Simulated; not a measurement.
**The substitutional impurity Br_P in BP (F-43m) at charge −1**

Aim: the structure, spin and electronic states of Br_P in BP (F-43m) with charge −1. The model is a cell of 54 host atoms with 1 P taken out and 1 Br put in.

Method: plane-wave PAW DFT, r2SCAN; relaxation and single points of a defect supercell at fixed charge in a uniform background.

## 1. The structure

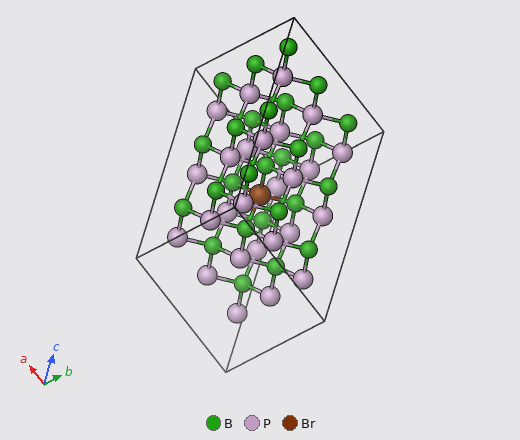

Start, viewed from a free direction; boron green, phosphorus pink, bromine brown.

The cell holds 54 atoms: 27 B, 26 P and 1 Br. Its edges and angles: a = 9.623 Å, b = 9.623 Å, c = 9.623 Å, α = 60.0°, β = 60.0°, γ = 60.0°. It derives from BP (space group F-43m). Nearest the centre at fractional (0.250, 0.583, 0.583): Br10 at 0.00 Å, B35 at 1.96 Å, B29 at 1.96 Å, B17 at 1.96 Å, B33 at 1.96 Å, P28 at 3.21 Å, P14 at 3.21 Å, P6 at 3.21 Å. The cell carries charge −1.

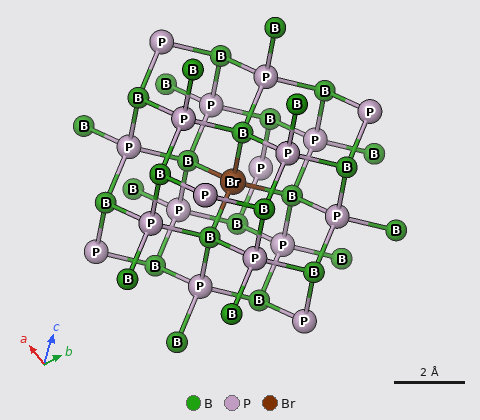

The atoms within 5 Å of the centre.

Screening for the image-charge correction: ε∞ = 9.31, ε0 = 9.42, computed on the host (DFPT, PBEsol, on the r2SCAN cell), and a cell off the functional's own equilibrium shifts the ionic part.

The cell's shortest repeat is 9.6 Å.

Spin is on, and the cell's moment is fixed at 1 μB.

## 2. Relaxation, r2SCAN

Each atom starts 0.05 Å or so off its site in a random direction: a symmetric start keeps its symmetry, and would miss off-centre moves and Jahn–Teller distortions. Forces are taken on a 2×2×2 shifted mesh. The cell holds 1 electron more than the neutral one, with a uniform background that keeps it neutral on the whole. The electron count is odd, so at least one spin is unpaired; this run locks the moment at 1 μB.

qm1_M1.relax/input.yaml reads:

```yaml
crystal:
  lattice:
    - [0.0, 6.80455623, 6.80455623]
    - [6.80455623, 0.0, 6.80455623]
    - [6.80455623, 6.80455623, 0.0]
  atoms:
    - { symbol: B, position: [0.0, 0.0, 0.0] }
    - { symbol: P, position: [0.25, 0.25, 0.25] }
    - { symbol: B, position: [0.0, 0.0, 0.33333333] }
    - { symbol: P, position: [0.25, 0.25, 0.58333333] }
    - { symbol: B, position: [0.0, 0.0, 0.66666667] }
    - { symbol: P, position: [0.25, 0.25, 0.91666667] }
    - { symbol: B, position: [0.0, 0.33333333, 0.0] }
    - { symbol: P, position: [0.25, 0.58333333, 0.25] }
    - { symbol: B, position: [0.0, 0.33333333, 0.33333333] }
    - { symbol: Br, position: [0.25, 0.58333333, 0.58333333] }
    - { symbol: B, position: [0.0, 0.33333333, 0.66666667] }
    - { symbol: P, position: [0.25, 0.58333333, 0.91666667] }
    - { symbol: B, position: [0.0, 0.66666667, 0.0] }
    - { symbol: P, position: [0.25, 0.91666667, 0.25] }
    - { symbol: B, position: [0.0, 0.66666667, 0.33333333] }
    - { symbol: P, position: [0.25, 0.91666667, 0.58333333] }
    - { symbol: B, position: [0.0, 0.66666667, 0.66666667] }
    - { symbol: P, position: [0.25, 0.91666667, 0.91666667] }
    - { symbol: B, position: [0.33333333, 0.0, 0.0] }
    - { symbol: P, position: [0.58333333, 0.25, 0.25] }
    - { symbol: B, position: [0.33333333, 0.0, 0.33333333] }
    - { symbol: P, position: [0.58333333, 0.25, 0.58333333] }
    - { symbol: B, position: [0.33333333, 0.0, 0.66666667] }
    - { symbol: P, position: [0.58333333, 0.25, 0.91666667] }
    - { symbol: B, position: [0.33333333, 0.33333333, 0.0] }
    - { symbol: P, position: [0.58333333, 0.58333333, 0.25] }
    - { symbol: B, position: [0.33333333, 0.33333333, 0.33333333] }
    - { symbol: P, position: [0.58333333, 0.58333333, 0.58333333] }
    - { symbol: B, position: [0.33333333, 0.33333333, 0.66666667] }
    - { symbol: P, position: [0.58333333, 0.58333333, 0.91666667] }
    - { symbol: B, position: [0.33333333, 0.66666667, 0.0] }
    - { symbol: P, position: [0.58333333, 0.91666667, 0.25] }
    - { symbol: B, position: [0.33333333, 0.66666667, 0.33333333] }
    - { symbol: P, position: [0.58333333, 0.91666667, 0.58333333] }
    - { symbol: B, position: [0.33333333, 0.66666667, 0.66666667] }
    - { symbol: P, position: [0.58333333, 0.91666667, 0.91666667] }
    - { symbol: B, position: [0.66666667, 0.0, 0.0] }
    - { symbol: P, position: [0.91666667, 0.25, 0.25] }
    - { symbol: B, position: [0.66666667, 0.0, 0.33333333] }
    - { symbol: P, position: [0.91666667, 0.25, 0.58333333] }
    - { symbol: B, position: [0.66666667, 0.0, 0.66666667] }
    - { symbol: P, position: [0.91666667, 0.25, 0.91666667] }
    - { symbol: B, position: [0.66666667, 0.33333333, 0.0] }
    - { symbol: P, position: [0.91666667, 0.58333333, 0.25] }
    - { symbol: B, position: [0.66666667, 0.33333333, 0.33333333] }
    - { symbol: P, position: [0.91666667, 0.58333333, 0.58333333] }
    - { symbol: B, position: [0.66666667, 0.33333333, 0.66666667] }
    - { symbol: P, position: [0.91666667, 0.58333333, 0.91666667] }
    - { symbol: B, position: [0.66666667, 0.66666667, 0.0] }
    - { symbol: P, position: [0.91666667, 0.91666667, 0.25] }
    - { symbol: B, position: [0.66666667, 0.66666667, 0.33333333] }
    - { symbol: P, position: [0.91666667, 0.91666667, 0.58333333] }
    - { symbol: B, position: [0.66666667, 0.66666667, 0.66666667] }
    - { symbol: P, position: [0.91666667, 0.91666667, 0.91666667] }
  host:
    repeats: [3, 3, 3]
    atoms:
      - { symbol: B, position: [0.0, 0.0, 0.0] }
      - { symbol: P, position: [0.75, 0.75, 0.75] }
total_charge: -1
basis:
  ecutwfc: 500
  xc_grid: 2
hamiltonian:
  xc: r2scan
  pseudopotentials: { kind: paw, paw: { folder: soft_1 } }
kpoints:
  mp_grid: { grid: [2, 2, 2], shift: [0.5, 0.5, 0.5] }
magnetization:
  spin_polarized: true
  initial_magnetization: 1
  spin_locking: { lock_magnetization: hard }
scf:
  occupations: { method: fixed }
  max_iter: 100
output:
  forces: true
  charged_corrections:
    epsilon: 9.31
    static_epsilon: 9.42
    defect_position: [0.25, 0.583333, 0.583333]
relax:
  f_tol: 0.02
  max_steps: 80
  random_displacement: { amplitude: 0.05, seed: 2649 }
checkpoint:
  write: "../qm1_M1.relax.run"
  compress: false
  write_wavefunctions: true
  write_every: 100000
```

On the command line:

```console
> dft run input.yaml --threads 4 --pin off --max-ram 7536MiB --backend cpu --events-out ev --progress --plain --runs-dir out
```

Numbers of over 12 decimals in the logs are rounded to 6 here.

The log of the run:

```text
[... repeated set-up lines and file paths are left out, and long positions are rounded to six places ...]
Warning: This run holds its total moment fixed (magnetization.spin_locking.lock_magnetization: hard) and mixes its density by anderson or broyden (scf.mixing.algorithm, typed or taken by auto). [...]
Engine: dft, aarch64-unknown-linux-gnu
Pseudopotentials: kind: paw
Pseudopotential: B, paw, valence charge 3, recommended cutoff 500 eV (meta_gga), soft_1/B.paw
Pseudopotential: P, paw, valence charge 5, recommended cutoff 500 eV (meta_gga), soft_1/P.paw
Pseudopotential: Br, paw, valence charge 7, recommended cutoff 500 eV (meta_gga), soft_1/Br.paw
Functional definition: r2SCAN
  parameter k0 = 0.174
  parameter k1 = 0.065
  parameter a1 = 4.9479
  exchange = r2scan_x(k0 = k0, k1 = k1, a1 = a1)
  correlation = r2scan_c
Crystal: 54 atoms, lattice volume = 630.129 Å³
Basis set: ecut = 500 eV, 16049 PW (Γ), exchange–correlation on 144×144×144 points (8 copies of the dense FFT grid, shifted against one another)
Bands: 164, of which v1, the nominal top of the filled ones, is band 110 counted from 1 (109 counted from 0)
Symmetry: 1 space group operations
k-points: 4 of 8 (time reversal used)
Non-local potential: B, projectors of the file, l = 0: 2, l = 1: 2, l = 2: 1
Non-local potential: P, projectors of the file, l = 0: 2, l = 1: 2, l = 2: 1
Non-local potential: Br, projectors of the file, l = 0: 2, l = 1: 2, l = 2: 2
PAW form: soft (Blöchl's): semilocal exchange-correlation on the pseudo side does not see the compensation charge
PAW frozen core: B, regenerated for the run's functional (the file was generated under x = pbe(κ = 0.804, μ = 0.219515), c = pbe(β = 0.066725))
PAW frozen core: P, regenerated for the run's functional (the file was generated under x = pbe(κ = 0.804, μ = 0.219515), c = pbe(β = 0.066725))
PAW frozen core: Br, regenerated for the run's functional (the file was generated under x = pbe(κ = 0.804, μ = 0.219515), c = pbe(β = 0.066725))
PAW one-centre angular grid: B, 302 points (default); XC on 223 of its mesh's 2233 points in the sphere
PAW one-centre angular grid: P, 302 points (default); XC on 160 Gauss nodes
PAW one-centre angular grid: Br, 302 points (default); XC on 160 Gauss nodes
Initial density: superposition of atomic densities (chi_scale 0.1, normalization cell, long waves kept (reshape's long-wave potential 0.28 eV rms))
Starting moments: Σ|m| = 1 μB on 54 of 54 sites
Initial wavefunctions: pseudopotential atomic-orbital guess
Functional: x = r2scan, c = r2scan; τ floored in thin density (d = 2e-4 eV/Å³)
SCF iter   1: F=—  HF=-26781.263836 eV  |F-HF|=—  |Δ(HF+E_count)|=         —  Δρ=4.43e-2 (↑4.39e-2 ↓4.43e-2)  dr2=7.83e1  dr2_τ=1.49e0  dr2_m=1.73e-3  M=1.000 μB ∫|m|=1.000 μB  β_m=1.20  ethr=3.10e-3  ⟨swp⟩=5.8  Hψ=4674  notcnv=0  defer=406
preconditioner: auto → Resta (q_TF=auto, 2.288 Å⁻¹)  ε∞=4.5  [insulator: Δε(μ)=0.009 eV  Ē_g=11.780 eV  n_scr=136 (ndim 8)  ℏωp=21.9 eV  f_vac=0.000  ε∞_Penn≈4.5]
spin=Collinear: Resta preconditioning applied to the charge; magnetization (m = ρ↑ − ρ↓) channel mixes plain (no charge-response kernel on spin).
SCF iter   2: F=—  HF=-26769.959082 eV  |F-HF|=—  |Δ(HF+E_count)|=    1.13e1  Δρ=3.01e-2 (↑3.00e-2 ↓3.01e-2)  dr2=3.18e1  dr2_τ=5.04e-2  dr2_m=1.52e-3  M=1.000 μB ∫|m|=1.007 μB  β_m=1.20  ethr=3.10e-3  ⟨swp⟩=3.0  Hψ=2346  notcnv=0  defer=401  κ⁻¹=1.0e0(r=1)
SCF iter   3: F=—  HF=-26764.201657 eV  |F-HF|=—  |Δ(HF+E_count)|=    5.76e0  Δρ=1.12e-2 (↑1.12e-2 ↓1.10e-2)  dr2=3.17e0  dr2_τ=1.67e-2  dr2_m=3.95e-3  M=1.000 μB ∫|m|=1.072 μB  β_m=1.20  ethr=3.10e-3  ⟨swp⟩=5.0  Hψ=2761  notcnv=0  defer=408  κ⁻¹=3.9e-2(r=2)
SCF iter   4: F=—  HF=-26764.017734 eV  |F-HF|=—  |Δ(HF+E_count)|=   1.84e-1  Δρ=7.31e-3 (↑7.31e-3 ↓7.31e-3)  dr2=1.46e0  dr2_τ=5.89e-3  dr2_m=2.45e-4  M=1.000 μB ∫|m|=1.066 μB  β_m=1.20  ethr=1.45e-3  ⟨swp⟩=2.0  Hψ=1180  notcnv=0  defer=417  κ⁻¹=8.7e-3(r=3)
SCF iter   5: F=—  HF=-26763.949678 eV  |F-HF|=—  |Δ(HF+E_count)|=   6.81e-2  Δρ=1.86e-3 (↑1.86e-3 ↓1.78e-3)  dr2=2.41e-1  dr2_τ=9.63e-4  dr2_m=1.22e-3  M=1.000 μB ∫|m|=1.083 μB  β_m=1.20  ethr=6.65e-4  ⟨swp⟩=4.0  Hψ=1609  notcnv=0  defer=417  κ⁻¹=3.1e-4(r=4)
SCF iter   6: F=—  HF=-26763.948189 eV  |F-HF|=—  |Δ(HF+E_count)|=   1.49e-3  Δρ=1.57e-3 (↑1.57e-3 ↓1.56e-3)  dr2=1.06e-1  dr2_τ=5.28e-4  dr2_m=1.36e-4  M=1.000 μB ∫|m|=1.074 μB  β_m=1.20  ethr=1.10e-4  ⟨swp⟩=4.5  Hψ=2103  notcnv=0  defer=420  κ⁻¹=2.1e-4(r=5)
SCF iter   7: F=—  HF=-26763.937473 eV  |F-HF|=—  |Δ(HF+E_count)|=   1.07e-2  Δρ=4.65e-4 (↑4.65e-4 ↓4.62e-4)  dr2=5.56e-3  dr2_τ=9.67e-5  dr2_m=1.39e-5  M=1.000 μB ∫|m|=1.060 μB  β_m=1.20  ethr=4.82e-5  ⟨swp⟩=4.0  Hψ=1978  notcnv=0  defer=420  κ⁻¹=9.0e-5(r=6)
SCF iter   8: F=—  HF=-26763.938217 eV  |F-HF|=—  |Δ(HF+E_count)|=   7.44e-4  Δρ=2.71e-4 (↑2.71e-4 ↓2.70e-4)  dr2=8.81e-4  dr2_τ=2.59e-5  dr2_m=3.87e-6  M=1.000 μB ∫|m|=1.063 μB  β_m=1.20  ethr=2.54e-6  ⟨swp⟩=3.1  Hψ=1655  notcnv=0  defer=420  κ⁻¹=9.4e-6(r=7)
SCF iter   9: F=—  HF=-26763.938720 eV  |F-HF|=—  |Δ(HF+E_count)|=   5.04e-4  Δρ=1.01e-4 (↑9.87e-5 ↓1.01e-4)  dr2=1.58e-4  dr2_τ=2.20e-6  dr2_m=1.49e-6  M=1.000 μB ∫|m|=1.066 μB  β_m=1.20  ethr=4.02e-7  ⟨swp⟩=2.4  Hψ=1809  notcnv=0  defer=420  κ⁻¹=1.4e-6(r=8)
SCF iter  10: F=—  HF=-26763.938798 eV  |F-HF|=—  |Δ(HF+E_count)|=   7.76e-5  Δρ=2.59e-5 (↑2.35e-5 ↓2.59e-5)  dr2=1.47e-5  dr2_τ=2.35e-7  dr2_m=3.08e-7  M=1.000 μB ∫|m|=1.065 μB  β_m=1.20  ethr=7.22e-8  ⟨swp⟩=2.4  Hψ=1856  notcnv=0  defer=420  κ⁻¹=7.1e-7(r=8)
SCF iter  11: F=—  HF=-26763.938802 eV  |F-HF|=—  |Δ(HF+E_count)|=   4.20e-6  Δρ=9.66e-6 (↑9.66e-6 ↓9.60e-6)  dr2=1.87e-6  dr2_τ=5.64e-8  dr2_m=5.81e-8  M=1.000 μB ∫|m|=1.064 μB  β_m=1.20  ethr=4.57e-9  ⟨swp⟩=5.4  Hψ=3733  notcnv=0  κ⁻¹=7.0e-7(r=8)
SCF iter  12: F=-26763.938801 eV  HF=-26763.938802 eV  |F-HF|=5.58e-7  |Δ(HF+E_count)|=   5.45e-7  Δρ=5.02e-6 (↑4.80e-6 ↓5.02e-6)  dr2=5.06e-7  dr2_τ=2.03e-8  dr2_m=1.10e-8  M=1.000 μB ∫|m|=1.064 μB  ethr=8.52e-10  ⟨swp⟩=4.0  Hψ=3108  notcnv=0
SCF 1 converged in 12 iterations: F = -26763.938801 eV  dr2 = 5.06e-7
  greatest PAW one-centre occupation: 0.943 electrons in one spin orbital (limit 2), on the Br atom at site 9 (counted from 0), in its partial waves of l = 0
relax step   1: F+E_penalty+E_count = -26763.93880100 eV  Δ(F+E_penalty+E_count) = +0.000e0 eV  max|allowed force component| = 3.292e0 eV/Å  Δτ_max = 0.0000 Å  (12 SCF iters, dr2 threshold 1.00e-5 eV, accepted)
[... the SCF cycles and remarks between the steps are left out from here to the last step ...]
[...]
SCF iter   2: F=—  HF=-26767.537951 eV  |F-HF|=—  |Δ(HF+E_count)|=   2.02e-4  Δρ=3.75e-5 (↑3.75e-5 ↓3.67e-5)  dr2=2.92e-5  dr2_τ=6.46e-8  dr2_m=4.26e-8  M=1.000 μB ∫|m|=1.140 μB  β_m=1.20  ethr=2.62e-8  ⟨swp⟩=2.0  Hψ=1928  notcnv=0  defer=417  κ⁻¹=1.0e0(r=1)
SCF iter   3: F=—  HF=-26767.537946 eV  |F-HF|=—  |Δ(HF+E_count)|=   4.32e-6  Δρ=1.82e-5 (↑1.78e-5 ↓1.82e-5)  dr2=5.97e-6  dr2_τ=1.51e-8  dr2_m=2.18e-8  M=1.000 μB ∫|m|=1.141 μB  β_m=1.20  ethr=1.33e-8  ⟨swp⟩=2.5  Hψ=1670  notcnv=0  defer=417  κ⁻¹=2.3e-1(r=2)
SCF iter   4: F=—  HF=-26767.537946 eV  |F-HF|=—  |Δ(HF+E_count)|=   4.54e-7  Δρ=4.93e-6 (↑4.93e-6 ↓4.91e-6)  dr2=4.91e-7  dr2_τ=1.46e-9  dr2_m=9.30e-9  M=1.000 μB ∫|m|=1.141 μB  β_m=1.20  ethr=2.72e-9  ⟨swp⟩=2.0  Hψ=1582  notcnv=0  defer=417  κ⁻¹=9.3e-3(r=3)
SCF iter   5: F=—  HF=-26767.537946 eV  |F-HF|=—  |Δ(HF+E_count)|=   8.33e-8  Δρ=2.22e-6 (↑2.14e-6 ↓2.22e-6)  dr2=8.17e-8  dr2_τ=4.51e-10  dr2_m=2.65e-9  M=1.000 μB ∫|m|=1.140 μB  β_m=1.20  ethr=4.57e-11  ⟨swp⟩=3.4  Hψ=4375  notcnv=0  κ⁻¹=2.4e-3(r=4)
SCF iter   6: F=—  HF=-26767.537946 eV  |F-HF|=—  |Δ(HF+E_count)|=   2.84e-8  Δρ=1.20e-6 (↑1.11e-6 ↓1.20e-6)  dr2=2.29e-8  dr2_τ=8.91e-11  dr2_m=6.34e-10  M=1.000 μB ∫|m|=1.140 μB  β_m=1.20  ethr=3.73e-11  ⟨swp⟩=4.2  Hψ=2987  notcnv=0  κ⁻¹=5.1e-4(r=5)
SCF iter   7: F=-26767.537946 eV  HF=-26767.537946 eV  |F-HF|=1.64e-9  |Δ(HF+E_count)|=   1.06e-8  Δρ=4.64e-7 (↑4.57e-7 ↓4.64e-7)  dr2=3.72e-9  dr2_τ=2.07e-11  dr2_m=1.47e-10  M=1.000 μB ∫|m|=1.140 μB  ethr=1.05e-11  ⟨swp⟩=4.4  Hψ=3083  notcnv=0
SCF 9 converged in 7 iterations: F = -26767.537946 eV  dr2 = 3.72e-9
relax step   9: F+E_penalty+E_count = -26767.53794613 eV  Δ(F+E_penalty+E_count) = -1.390e-4 eV  max|allowed force component| = 4.065e-3 eV/Å  Δτ_max = 0.0018 Å  (7 SCF iters, accepted)
NSCF: frozen V_eff on 4 k-points
the band table was solved once a step of the walk had ended and its energy, with any forces and stress, was formed, with the checks that follow a solve (7961 applications of the Hamiltonian). They found nothing against the state; [...]
iter 1 solved again at ethr=1.70e-12 eV; its pass at ethr=3.10e-3 eV (dr2=3.73e-9 eV) is discarded
SCF iter   1: F=—  HF=-26767.537946 eV  |F-HF|=—  |Δ(HF+E_count)|=         —  Δρ=4.64e-7 (↑4.58e-7 ↓4.64e-7)  dr2=3.72e-9  dr2_τ=2.07e-11  dr2_m=1.48e-10  M=1.000 μB ∫|m|=1.140 μB  β_m=1.20  ethr=1.70e-12  ⟨swp⟩=2.5  Hψ=4535  notcnv=0
SCF iter   2: F=-26767.537946 eV  HF=-26767.537946 eV  |F-HF|=9.39e-10  |Δ(HF+E_count)|=   1.30e-9  Δρ=3.33e-7 (↑3.33e-7 ↓3.29e-7)  dr2=2.05e-9  dr2_τ=8.87e-12  dr2_m=1.12e-11  M=1.000 μB ∫|m|=1.140 μB  ethr=1.70e-12  ⟨swp⟩=2.5  Hψ=2225  notcnv=0
SCF 10 converged in 2 iterations: F = -26767.537946 eV  dr2 = 2.05e-9
NSCF: frozen V_eff on 4 k-points
the band table was solved once a step of the walk had ended and its energy, with any forces and stress, was formed, with the checks that follow a solve (4891 applications of the Hamiltonian). They found nothing against the state; [...]
SCF converged after 2 iterations
Stability not checked: this state was not tested for a lower state beside it, because the mixer in use, unlike msr1, does not test its closes by its own steps (another_mixer; see scf.mixing.algorithm and scf.lower_state_search)
Magnetization: 1.0000 μB (110.0000 up, 109.0000 down)
Absolute magnetization: 1.1431 μB (∫|ρ↑−ρ↓|, with the PAW one-centre terms)
Spin contamination: 0.0107 ħ² per cell (⟨S²⟩ above its minimum at these occupations)
Per-site moments (μB) at R_I (Å): [(0.0019933, 0.808898), (0.000869056, 0.810487), (0.00270197, 0.808929), [... 51 left out ...]
Free energy (F): -26767.537946 eV
Harris-Foulkes:  -26767.537946 eV  (|F-HF|=9.39e-10)
Internal energy: -26767.537946 eV  (E = F + TS)
E sigma→0 (E₀):  -26767.537946 eV
Fermi energy:    10.771730 (↑ 10.771730, ↓ 10.747157) eV
--- Per-component energies (eV) ---
  E_band       = 527.664763
  E_kinetic    = 3349.965866
  E_local      = -1709.935694  (includes V_loc(G=0)·N_el)
  E_nonlocal   = 1076.708500
  E_hartree    = 482.405108
  E_xc         = -2869.907028
  E_vxc        = -3016.585883  (∫ρ·V_xc dr)
  E_paw        = -19204.121264  (= ΣΔE_a)
  E_vpaw       = -274.609838  (= ΣTr[D̂ρ^β])
  E_aug_tail   = 0.000007  (compensation charges beyond the density's cutoff)
  E_vtau       = 137.311611  (kinetic-family band-sum trace: ∫τ·v_τ [+ j·A + Jᵃ·Aᵃ] dr)
  E_ewald      = -7889.635408
  E_core_change = -3.018032  (= ΣΔE_core)
  E_smearing   = -0.000000  (= −TS)
  E_closure    = -0.000000  (closes the sum)
  E_deformation_potential = -16.299266  (in the stress; not in F)
  Σ components = -26767.537946   (vs F -26767.537946, Δ=0.00e0)
--- Forces (eV/Å), atoms counted from 1 ---
  atom   1  B      0.00027793     0.00021087     0.00061218
  atom   2  P     -0.00005969    -0.00032894    -0.00031323
  [... 5 atoms left out ...]
  atom   8  P      0.00156995     0.00130329    -0.00158105
  [... 1 atom left out ...]
  atom  10  Br     0.00171002     0.00003354    -0.00314218
  [... 3 atoms left out ...]
  atom  14  P     -0.00119765    -0.00012901    -0.00036495
  [... 1 atom left out ...]
  atom  16  P     -0.00115289    -0.00177911    -0.00062041
  atom  17  B     -0.00084239     0.00115592     0.00091699
  [... 4 atoms left out ...]
  atom  22  P     -0.00036598     0.00007301    -0.00134806
  [... 3 atoms left out ...]
  atom  26  P     -0.00020324    -0.00078130    -0.00031121
  [... 2 atoms left out ...]
  atom  29  B      0.00037789    -0.00076576     0.00012315
  [... 3 atoms left out ...]
  atom  33  B     -0.00008605     0.00005059     0.00026848
  [... 1 atom left out ...]
  atom  35  B      0.00403026     0.00195384     0.00224657
  [... 19 atoms left out ...]
  max |Σ_I F_I| component: 3.83e-3 eV/Å
--- Charged-cell corrections in eV (Makov–Payne, q = -1.000 e, ε = 9.420) ---
  F (periodic)     = -26767.537946  (uncorrected; the corrections below are reported, never added to it)
  E_corr1          = +0.257494  (monopole, q²α_M/2εL)
  F Makov-Payne    = -26767.280452  (F + E_corr1; no measured alignment; for a localised charge, not one spread in a band: unchecked)
  no potential alignment in this run, which stands beside a crystal: run the host's input off dft write-host-input, and read the two finished runs by dft place-levels (neither reads a slab, a wire or a sheet, whose cell leaves a vacuum)
--- Band table (eV; the first three rows and the last of 8) ---
  k-point 0 ↑: bands = ["-9.1067", "-6.7505", "-5.8121", "-5.2666", [... 156 left out ...] "15.8102", "15.8102", "16.6431", "16.6431"]
  k-point 1 ↑: bands = ["-9.1017", "-6.4892", "-6.1316", "-5.7949", [... 156 left out ...] "15.6622", "15.7991", "15.8650", "15.8959"]
  [... further k-points left out ...]
--- Relaxed structure (9 steps of the walk, 9 accepted, 0 SCFs on fresh bases) ---
  F+E_penalty+E_count = -26767.53794613 eV   max|allowed force component| = 4.065e-3 eV/Å
  atoms:
    - { symbol: B, position: [-0.000196, 0.000907, -0.000266] }
    - { symbol: P, position: [0.250287, 0.250666, 0.249499] }
    [... 5 atoms left out ...]
    - { symbol: P, position: [0.250555, 0.584497, 0.245696] }
    [... 1 atom left out ...]
    - { symbol: Br, position: [0.241351, 0.575265, 0.574029] }
    [... 3 atoms left out ...]
    - { symbol: P, position: [0.249841, 0.919702, 0.247739] }
    [... 1 atom left out ...]
    - { symbol: P, position: [0.250457, 0.918080, 0.583234] }
    - { symbol: B, position: [-0.033982, 0.679275, 0.678089] }
    [... 4 atoms left out ...]
    - { symbol: P, position: [0.585764, 0.248913, 0.582609] }
    [... 3 atoms left out ...]
    - { symbol: P, position: [0.585759, 0.583786, 0.247735] }
    [... 2 atoms left out ...]
    - { symbol: B, position: [0.345327, 0.299986, 0.678080] }
    [... 3 atoms left out ...]
    - { symbol: B, position: [0.345309, 0.679250, 0.298831] }
    [... 1 atom left out ...]
    - { symbol: B, position: [0.348177, 0.682103, 0.680942] }
    [... 19 atoms left out ...]
```

Run time: 9.5 min. Hardware: 4 threads of Arm Neoverse V1, shared host; peak memory 3.6 GiB.

(Continued in part 2 of 2.)

[Logs are printed without paths, hosts, clocks, repeated set-up lines and the standing remarks that a program may print on its own settings, such as how far it seeks lower states.]

[Hosts, paths, dates, database ids (printed as entryN), source tags and the programs' standing remarks are cut or masked in the printed files.]

[A defect's name tells the site on which it was built; relaxed atoms can leave that site.]

[For some hosts the program warned that the k-mesh of the response run may be too coarse for force constants and the static dielectric constant; such warnings are not shown here.]
